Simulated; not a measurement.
# Which phonons couple to the electrons of Al₂Cu

Khatyrkite (Al₂Cu), tetragonal, space group I4/mcm (No. 140); a = 6.083 Å and c = 4.833 Å. Computed with PBE: phonons by linear response on 4 × 4 × 4 wavevectors and couplings interpolated to a 16 × 16 × 16 mesh, at the computed lattice constants.

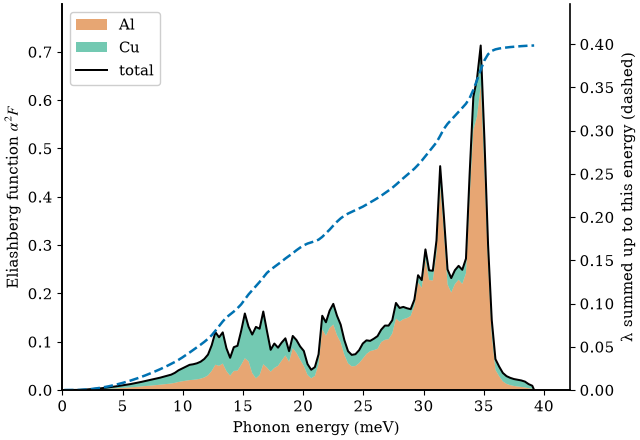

α²F counts the phonons at each energy, weighted by how strongly they scatter electrons at the Fermi level; λ is twice the integral of α²F(ω)/ω. The dashed line ends at λ = 0.40. Phonons under 23.2 meV supply half of it. Al accounts for 67 % of λ. The logarithmic mean of the phonon energies, weighted by the coupling, is 20.3 meV. With μ* = 0.1 for the Coulomb repulsion the Allen–Dynes formula turns these numbers into a superconducting transition near 1.0 K, an estimate that depends strongly on λ and μ*. Halving the mesh of the coupling within this run changes λ by 3 %, so it is settled no better than that.

The run (DFPT phonons and electron-phonon coupling, PBE, Al2Cu, 6 atoms, k-mesh 8×8×8, cutoff 420 eV, q-mesh 4×4×4, dense mesh 16×16×16) took 6.6 min on 1 × NVIDIA GB200 (shared by up to 2 runs) with 16 threads of Arm Neoverse V2, shared host.
